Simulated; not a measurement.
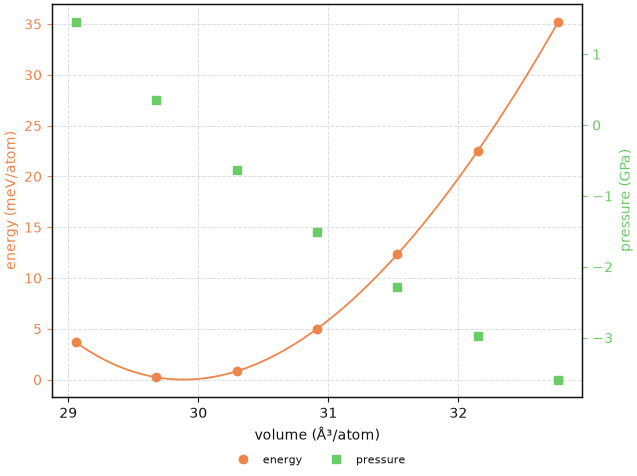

Plotted: energy and pressure against volume for Pb, space group P6_3/mmc (No. 194).

Cell as given: a = 3.524 Å, b = 3.524 Å, c = 11.495 Å, α = 90.00°, β = 90.00°, γ = 120.00°; 4 atoms.

How it was computed, with an electronic-structure code: all-electron LAPW DFT, no spin polarisation; energies at scaled volumes of the given cell, shape and fractions fixed, counted from the fit's minimum, third-order Birch-Murnaghan fit. Level: PBEsol.

k mesh 9×9×3; occupations Fermi–Dirac; smearing width 0.05 eV; potentials all electron LAPW, scalar relativistic; program settings basis error eV/atom 0.001.

**What equilibrium volume and bulk modulus follow from the curve?**

A third-order Birch–Murnaghan fit gives V0 = 29.89 Å³/atom, B0 = 48.4 GPa and B′ = 4.7.

**What does the pressure do across the range?**

It falls from 1.46 GPa at volume 29.06 Å³/atom to −3.59 GPa at 32.77 Å³/atom, and changes sign near 29.90 Å³/atom.

Limits of the calculation: spin-orbit coupling left out, heavy elements; shape and atomic fractions are frozen while scaling, which makes layered, chain and framework solids too stiff.

The PBEsol equation of state behind this (4 atoms in its input) took 1.9 min of wall time on 2 threads of Arm Neoverse V2. The host was shared, and the program was a development build.
